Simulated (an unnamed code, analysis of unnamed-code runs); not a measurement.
# N_O (−1) in a 72-atom cell of SiO2 (P3_121), part 2 of 2

Wanted: the geometry of N_O at charge −1 in SiO2 (P3_121), and the states that it brings. We take a cell of 72 host atoms with 1 O taken out and 1 N put in.

unnamed code; plane-wave PAW DFT, PBE; relaxation and single points of a defect supercell at fixed charge in a uniform background.

So far: The structure; Relaxing the atoms, PBE.

## 3. Single point on the relaxed structure

Level of this step: plane-wave PAW DFT, PBE; single point of a charged defect supercell on the structure relaxed with PBE; PAW set soft_1 (unnamed code).

This run also reports how far each state near the gap is spread.

qm1.point/input.yaml

```yaml
crystal:
  checkpoint: "../qm1.relax_smeared.run"
  host: checkpoint
total_charge: -1
basis:
  ecutwfc: 420
  xc_grid: 2
hamiltonian:
  xc: pbe
  pseudopotentials: { kind: paw, paw: { folder: soft_1 } }
kpoints:
  mp_grid: { grid: [1, 1, 1] }
scf:
  occupations: { method: fermi_dirac, width: 0.01 }
  max_iter: 80
output:
  forces: true
  eigenvalues: true
  charged_corrections:
    epsilon: [2.49, 2.49, 2.52]
    static_epsilon: [4.64, 4.64, 4.86]
    defect_position: [0.292776, 0.420713, 0.563902]
  eigenstates: { localisation: true }
  populations: true
  band_densities: [{ bands: [v1, v1] }, { bands: [c1, c1] }]
  write_density: true
  write_potential: true
  volumetric_format: npy
  elf: true
checkpoint:
  read: "../qm1.relax_smeared.run"
  write: "../qm1.point.run"
  compress: false
  write_wavefunctions: false
  write_every: 100000
```

Run with:

```
$ dft run input.yaml --threads 4 --pin off --max-ram 7536MiB --backend cpu --events-out ev --progress --plain --runs-dir out
```

Numbers of over 12 decimals in the logs are rounded to 6 here.

What it wrote:

```text
[...]
crystal.checkpoint: the structure is that of <dir>, a `relax` run, at its step 8: its result, under pbe at a charge of -1 e; 72 atoms read, 0 with a starting moment; crystal.structure_sha256 for this input is
[...]
Crystal: 72 atoms, lattice volume = 962.188 Å³
Basis set: ecut = 420 eV, 18793 PW (Γ), exchange–correlation on 144×144×150 points (8 copies of the dense FFT grid, shifted against one another)
Bands: 264, of which v1, the nominal top of the filled ones, is band 192 counted from 1 (191 counted from 0)
Symmetry: 1 space group operations
[...]
k-points: 1
[...]
SCF iter   1: F=—  HF=-42387.948520 eV  |F-HF|=—  |Δ(HF+E_count)|=         —  Δρ=3.07e-6  dr2=8.70e-8  ethr=7.16e-11  ⟨swp⟩=5.0  Hψ=630  notcnv=0
[...]
SCF iter   2: F=-42387.948520 eV  HF=-42387.948520 eV  |F-HF|=1.18e-8  |Δ(HF+E_count)|=   3.78e-9  Δρ=1.27e-6  dr2=1.99e-8  ethr=2.27e-11  ⟨swp⟩=9.0  Hψ=1648  notcnv=0
SCF 1 converged in 2 iterations: F = -42387.948520 eV  dr2 = 1.99e-8
[...]
SCF converged after 2 iterations
Free energy (F): -42387.948520 eV
[...]
Internal energy: -42387.948520 eV  (E = F + TS)
E sigma→0 (E₀):  -42387.948520 eV
Fermi energy:    5.937056 eV
[...]
--- Forces (eV/Å), atoms counted from 1 ---
  atom   1  Si    -0.00094927     0.00039253     0.00026893
  atom   2  Si    -0.00002245    -0.00011711     0.00014288
  [... 1 atom left out ...]
  atom   4  O     -0.00020587    -0.00087680    -0.00016329
  [... 4 atoms left out ...]
  atom   9  O      0.00090904     0.00020155    -0.00029113
  atom  10  Si    -0.00217558     0.00019520    -0.00066586
  [... 3 atoms left out ...]
  atom  14  N      0.00139201     0.00010925    -0.00080750
  atom  15  O     -0.00048241    -0.00014330     0.00110436
  atom  16  O      0.00050199    -0.00093496     0.00029701
  [... 13 atoms left out ...]
  atom  30  Si    -0.00043022    -0.00043689     0.00080949
  [... 3 atoms left out ...]
  atom  34  O      0.00007096     0.00007770    -0.00007626
  atom  35  O      0.00029267     0.00009192     0.00048001
  [... 9 atoms left out ...]
  atom  45  O      0.00020369     0.00012574    -0.00078566
  [... 27 atoms left out ...]
  max |Σ_I F_I| component: 5.39e-5 eV/Å
[...]
F Makov-Payne    = n/a  (the rows are of the electrons' constant alone; dft place-levels tells what screens the charge)
[...]
--- Band table (eV) ---
[...]
--- Löwdin populations: 72 sites ---
  site symbol       q [e]
     0     Si      2.2758
     1     Si      2.2819
  [... 1 atom left out ...]
     3      O      6.7658
  [... 4 atoms left out ...]
     8      O      6.7663
     9     Si      2.4298
  [... 3 atoms left out ...]
    13      N      6.0146
    14      O      6.7637
    15      O      6.7657
  [... 13 atoms left out ...]
    29     Si      2.4328
  [... 3 atoms left out ...]
    33      O      6.7654
    34      O      6.7676
  [... 9 atoms left out ...]
    44      O      6.7561
  [... 27 atoms left out ...]
  spilling = 0.013648 (of n_electrons = 384.000000)
--- Band densities, each state counted as filled ---
  window                                       electrons  max residual (eV)  cut levels
  bands: [v1, v1]                               2.000000             2.5e-9           0
  bands: [c1, c1]                               2.000000             4.2e-5           0
```

The job ended after 5.5 s (4 threads of Arm Neoverse V1, shared host; peak memory 1 GiB).

States next to the filling edge at the first k-point, on the run's own zero (eigenstates.tsv). The participation number counts the atoms that a state is spread over, of 72; bands count from 0.

| spin | band | energy (eV) | occupation | participation | largest share on | share |
| --- | --- | --- | --- | --- | --- | --- |
| both | 186 | 1.872 | 2.00 | 35.4 | O15 | 0.05 |
| both | 187 | 1.940 | 2.00 | 24.4 | O9 | 0.11 |
| both | 188 | 2.019 | 2.00 | 10.5 | O34 | 0.21 |
| both | 189 | 2.061 | 2.00 | 9.7 | O9 | 0.20 |
| both | 190 | 3.908 | 2.00 | 2.0 | N14 | 0.71 |
| both | 191 | 4.229 | 2.00 | 1.9 | N14 | 0.71 |
| both | 192 | 7.645 | 0.00 | 68.1 | O72 | 0.02 |
| both | 193 | 9.517 | 0.00 | 51.2 | O50 | 0.04 |
| both | 194 | 9.542 | 0.00 | 58.9 | O49 | 0.03 |
| both | 195 | 9.777 | 0.00 | 57.5 | O31 | 0.04 |
| both | 196 | 9.790 | 0.00 | 57.2 | O59 | 0.03 |

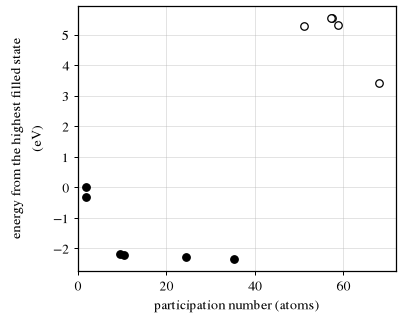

States next to the filling edge at the first k-point: energy against spread. Filled marks are occupied, open marks empty.

Under PBE at the zone centre alone, the highest filled state is spread over 2 of 72 atoms, and the lowest empty one, 3.42 eV above it, is spread over 68 of 72 atoms.

Valence electrons by atom (Löwdin), nearest atoms first, with the excess over far atoms of the same element, which can also hold differences between inequivalent host sites (the log counts sites from 0):

| atom | distance from the centre (Å) | electrons | excess |
| --- | --- | --- | --- |
| N14 | 0.22 | 6.015 | - |
| Si10 | 1.54 | 2.430 | 0.153 |
| Si30 | 1.61 | 2.433 | 0.156 |
| O16 | 2.61 | 6.766 | 0.005 |
| O9 | 2.69 | 6.766 | 0.005 |
| O35 | 2.71 | 6.768 | 0.007 |
| O15 | 2.73 | 6.764 | 0.003 |
| O4 | 2.77 | 6.766 | 0.005 |

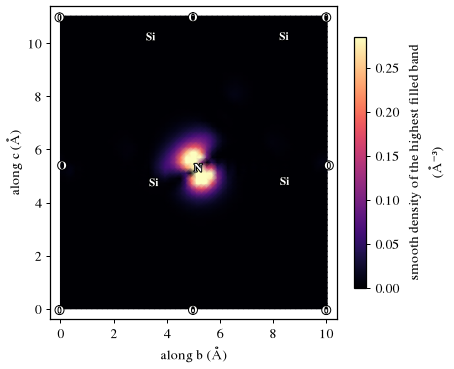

Smooth density of the highest filled band in the bc plane at fractional x = 0.293, through the centre, with atoms of Si and O and N within 0.45 Å of it.

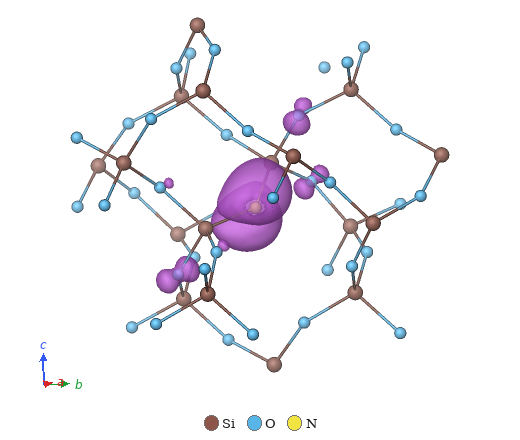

Surface of smooth density of the highest filled band = 0.058 Å⁻³, which holds about 70 % of the integral of its size. Atoms within 5.5 Å of the centre are drawn. Bonds to atoms that aren't drawn are left out.

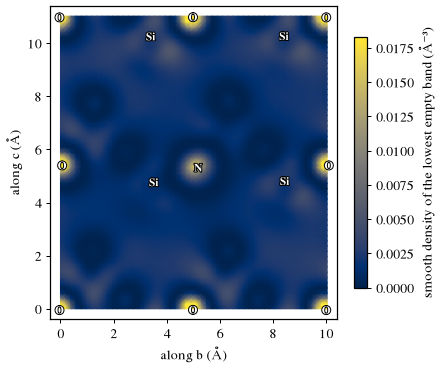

Smooth density of the lowest empty band in the bc plane at fractional x = 0.293, through the centre, with atoms of Si and O and N within 0.45 Å of it.

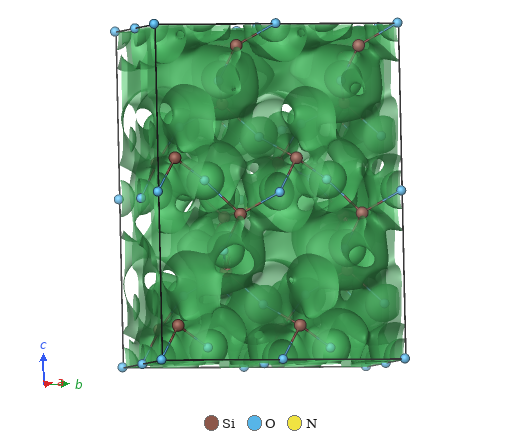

Surface of smooth density of the lowest empty band = 0.002 Å⁻³, which holds about 70 % of the integral of its size. Bonds to atoms that aren't drawn are left out.

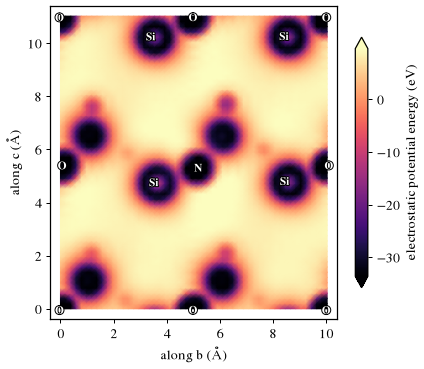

Electrostatic potential energy in the bc plane at fractional x = 0.293, through the centre, with atoms of Si and O and N within 0.45 Å of it. With pseudopotentials it is smooth inside the atoms' cores, unlike the true potential.

From the caveats of place-levels on the PBE run of this state at the zone centre alone, each cut to its opening words:

- charge −1: its only k-point is the zone centre, where a defect's energies can be off by tenths of an eV or more
- charge −1: its displacements don't fall off away from the defect: farther atoms stand 0.023 Å off the host's places

## 4. Results

```
charge                                                                 : −1
total moment                                                           : none, the run has no spin polarisation
energy gained in the first finished relaxation of this state as set up : 3.12 eV, from the randomly displaced start
largest displacement from the ideal sites                              : 0.22 Å
neighbours of N14                                                      : Si 1.62, Si 1.62, O 2.73, O 2.73, O 2.77, O 2.77, O 2.79, O 2.82 Å
move of N14 off its site                                               : 0.22 Å
highest filled state at the first k-point                              : spread over 2 of 72 atoms
lowest empty state at the first k-point                                : 3.42 eV above it, spread over 68 of 72 atoms
```

What this shows: At charge −1 the cell relaxes by 3.12 eV from its start (a figure that depends in part on that start) in its first finished relaxation; after the last one (PBE) atoms stand up to 0.22 Å from the ideal sites; at the first k-point the highest filled state is spread over 2 of 72 atoms and the lowest empty one lies 3.42 eV above it. place-levels (PBE) holds charge −1 at 0 μB. The energy fell by 3.122 eV from the randomly displaced start; against the sites as typed, O34 ends farthest off, by 0.22 Å, once the mean shift is taken out. Against a neutral run at the same places, place-levels reads the difference in charge as narrow (1.21 Å where it is widest against the cell, wide from 1.51 Å); the carrier so read can be that of either run. Limits: sampling at the zone centre alone can move energies of charged and open-shell states by tenths of an eV or more in cells of this size; PBE makes the gap too small and tends to spread out bound carriers.

[Logs are printed without paths, hosts, clocks, repeated set-up lines and the standing remarks that a program may print on its own settings, such as how far it seeks lower states.]

[Hosts, paths, dates, database ids (printed as entryN), source tags and the programs' standing remarks are cut or masked in the printed files.]

[A defect's name tells the site on which it was built; relaxed atoms can leave that site.]

[For some hosts the program warned that the k-mesh of the response run may be too coarse for force constants and the static dielectric constant; such warnings are not shown here.]
